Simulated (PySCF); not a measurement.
GeO: excited-state calculation

System: GeO, SMILES [O]=[Ge].
Method: TDA (B3LYP)/aug-cc-pVDZ, RKS (PySCF 2.14.0).

The geometry comes from this level: PBE0-D4/def2-TZVP.

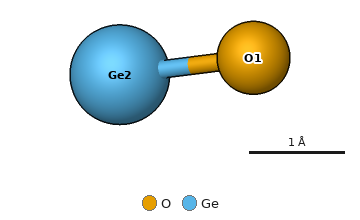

Figure 1. The structure (ball-and-stick view, seen at an oblique angle; atoms are numbered from 1 in the order of the input). Sticks mark near contacts. Bond lengths as drawn: Ge–O 1.62 Å.

Input (input.py)
```python
from pyscf import gto, dft, tdscf

mol = gto.Mole()
mol.atom = 'mol.xyz'
mol.basis = 'aug-cc-pvdz'
mol.spin = 0
mol.max_memory = 1860
mol.charge = 0
mol.verbose = 4
mol.build()

mf = dft.RKS(mol)
mf.xc = 'b3lyp'
mf.conv_tol = 1e-10
mf.grids.level = 4
mf.kernel()
if not mf.converged:
    mf = mf.newton().run(mf.mo_coeff, mf.mo_occ)

energy = mf.e_tot
print('Final energy', energy)

td = tdscf.TDA(mf)
td.nstates = 3
td.kernel()
td.analyze()
roots = td.e * 27.211386
osc = td.oscillator_strength()
print('state   eV      nm      f')
for i, (w, f) in enumerate(zip(roots, osc), 1):
    print('%3d %9.4f %8.1f %9.5f' % (i, w, 1239.842 / w, f))
```

File mol.xyz
```
2
GeO
O      0.000000     0.000000    -0.023040
Ge     0.000000     0.000000     1.599530
```

Run on 1 thread of Intel Xeon @ 2.70GHz, 189 GiB of memory available, shared host.

Run as:
```bash
OMP_NUM_THREADS=1 python input.py
```

The program's output
```
PySCF version 2.14.0

[INPUT] num. atoms = 2
[INPUT] num. electrons = 40
[INPUT] charge = 0
[INPUT] spin (= nelec alpha-beta = 2S) = 0
[INPUT] symmetry False subgroup None
[INPUT] Mole.unit = angstrom
[INPUT] Symbol           X                Y                Z      unit          X                Y                Z       unit  Magmom
[INPUT]  1 O      0.000000000000   0.000000000000  -0.023040000000 AA    0.000000000000   0.000000000000  -0.043539289910 Bohr   0.0
[INPUT]  2 Ge     0.000000000000   0.000000000000   1.599530000000 AA    0.000000000000   0.000000000000   3.022673628026 Bohr   0.0

nuclear repulsion = 83.4906142696586
number of shells = 17
number of NR pGTOs = 121
number of NR cGTOs = 59
basis = aug-cc-pvdz
ecp = {}

******** <class 'pyscf.dft.rks.RKS'> ********
method = RKS
initial guess = minao
damping factor = 0
level_shift factor = 0
DIIS = <class 'pyscf.scf.diis.CDIIS'>
diis_start_cycle = 1
diis_space = 8
diis_damp = 0
SCF conv_tol = 1e-10
SCF conv_tol_grad = None
SCF max_cycles = 50
direct_scf = True
direct_scf_tol = 1e-13
XC library pyscf.dft.libxc version 7.0.0
    S. Lehtola, C. Steigemann, M. J.T. Oliveira, and M. A.L. Marques.,  SoftwareX 7, 1–5 (2018)
XC functionals = b3lyp
    P. J. Stephens, F. J. Devlin, C. F. Chabalowski, and M. J. Frisch.,  J. Phys. Chem. 98, 11623 (1994)
radial grids:
    Treutler-Ahlrichs [JCP 102, 346 (1995); DOI:10.1063/1.469408] (M4) radial grids

becke partition: Becke, JCP 88, 2547 (1988); DOI:10.1063/1.454033
pruning grids: <function nwchem_prune>
grids dens level: 4
symmetrized grids: False
atomic radii adjust function: <function treutler_atomic_radii_adjust>
small_rho_cutoff = 0
Set gradient conv threshold to 1e-05
Initial guess from minao.
tot grids = 58448
init E= -2151.66883418709
  HOMO = -0.32434977431413  LUMO = -0.0974244983026568  gap/eV = 6.17495
cycle= 1 E= -2151.97382980894  delta_E= -0.305  |g|= 1.08  |ddm|= 1.44
  HOMO = -0.0925958490175574  LUMO = -0.00697325231080947  gap/eV = 2.32991
cycle= 2 E= -2147.4273452565  delta_E= 4.55  |g|= 3.48  |ddm|= 3.04
  HOMO = -0.310010489793582  LUMO = -0.0925851835121682  gap/eV = 5.91644
cycle= 3 E= -2152.24384307879  delta_E= -4.82  |g|= 0.168  |ddm|= 2.63
  HOMO = -0.306353247723595  LUMO = -0.090069320693469  gap/eV = 5.88539
cycle= 4 E= -2152.25581728848  delta_E= -0.012  |g|= 0.069  |ddm|= 0.392
  HOMO = -0.307516512312429  LUMO = -0.088047534327033  gap/eV = 5.97206
cycle= 5 E= -2152.25710007874  delta_E= -0.00128  |g|= 0.0305  |ddm|= 0.0565
  HOMO = -0.307699719996178  LUMO = -0.0874713425391741  gap/eV = 5.99272
cycle= 6 E= -2152.25725063348  delta_E= -0.000151  |g|= 0.0176  |ddm|= 0.0122
  HOMO = -0.308817057643839  LUMO = -0.0879152311193735  gap/eV = 6.01104
cycle= 7 E= -2152.25731714654  delta_E= -6.65e-05  |g|= 0.00379  |ddm|= 0.00917
  HOMO = -0.308686066619273  LUMO = -0.0876943359227492  gap/eV = 6.01349
cycle= 8 E= -2152.25732073108  delta_E= -3.58e-06  |g|= 0.000204  |ddm|= 0.00277
  HOMO = -0.308704181125796  LUMO = -0.0876979923372681  gap/eV = 6.01388
cycle= 9 E= -2152.25732073808  delta_E= -7e-09  |g|= 9.02e-05  |ddm|= 0.000201
  HOMO = -0.308705170698309  LUMO = -0.0877021937108979  gap/eV = 6.01380
cycle= 10 E= -2152.25732074  delta_E= -1.92e-09  |g|= 4.67e-06  |ddm|= 6.5e-05
  HOMO = -0.30870465857442  LUMO = -0.0877020460697953  gap/eV = 6.01379
cycle= 11 E= -2152.25732074  delta_E= -2.27e-12  |g|= 2.63e-07  |ddm|= 6e-06
  HOMO = -0.3087045819215  LUMO = -0.0877020226869284  gap/eV = 6.01379
```

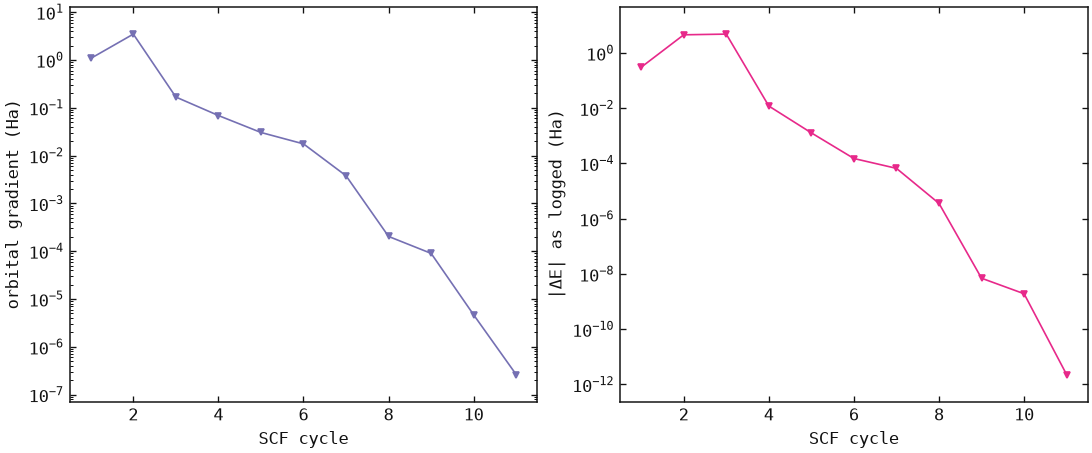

Figure 2. Convergence of the self-consistent field: orbital gradient and size of the energy change against the SCF cycle. The residual comes down, with one marked jump up, by a factor of about 3, at step 2.

```
Extra cycle  E= -2152.25732074001  delta_E= -2.73e-12  |g|= 9.04e-07  |ddm|= 8.67e-07
converged SCF energy = -2152.25732074001
Final energy -2152.257320740005

******** <class 'pyscf.tdscf.rks.TDA'> for <class 'pyscf.dft.rks.RKS'> ********
nstates = 3 singlet
deg_eia_thresh = 1.000e-03
wfnsym = None
conv_tol = 1e-05
eigh lindep = 1e-12
eigh level_shift = 0
eigh max_cycle = 100

Excitation energies (eV)
[4.7108136  4.99102396 4.99102409]

** Singlet excitation energies and oscillator strengths **
      18 -> 21        0.29422
      18 -> 22        0.40229
      19 -> 21       -0.40229
      19 -> 22        0.29422
      18 -> 21        0.39143
      18 -> 22       -0.30975
      19 -> 21       -0.30975
      19 -> 22       -0.39143
      18 -> 21        0.30975
      18 -> 22        0.39143
      19 -> 21        0.39143
      19 -> 22       -0.30975

** Transition electric dipole moments (AU) **
state          X           Y           Z        Dip. S.      Osc.
  1         0.0000      0.0000      0.0000      0.0000      0.0000
  2         0.0000     -0.0000     -0.0000      0.0000      0.0000
  3         0.0000     -0.0000      0.0000      0.0000      0.0000

** Transition velocity dipole moments (imaginary part, AU) **
state          X           Y           Z        Dip. S.      Osc.
  1         0.0000      0.0000     -0.0000      0.0000      0.0000
  2         0.0000     -0.0000     -0.0000      0.0000      0.0000
  3         0.0000     -0.0000      0.0000      0.0000      0.0000

** Transition magnetic dipole moments (imaginary part, AU) **
state          X           Y           Z
  1         0.0000     -0.0000     -0.0000
  2        -0.0000     -0.0000      0.0000
  3        -0.0000     -0.0000      0.0000
state   eV      nm      f
  1    4.7108    263.2   0.00000
  2    4.9910    248.4   0.00000
  3    4.9910    248.4   0.00000
```

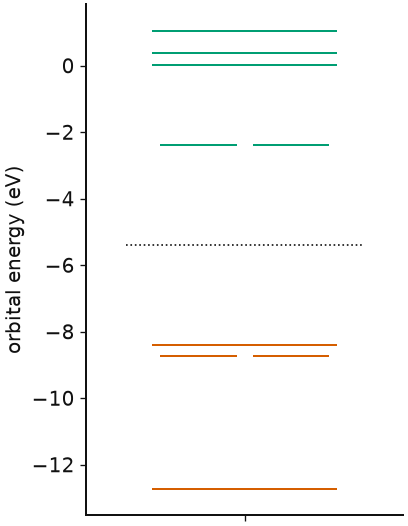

Figure 3. Orbital energies near the frontier; the dotted line parts filled from empty levels, and levels within 0.02 eV of each other stand side by side. Highest filled −8.40 eV, lowest empty −2.39 eV, 6.01 eV apart.

Key numbers

```csv
quantity,value
outcome,converged
total energy,−2152.257321 hartree
basis functions,59
HOMO,−8.40 eV
LUMO,−2.39 eV
dipole moment,3.41 D
lowest excitation,4.71 eV
wall time,14 s
peak memory,0.33 GiB
```
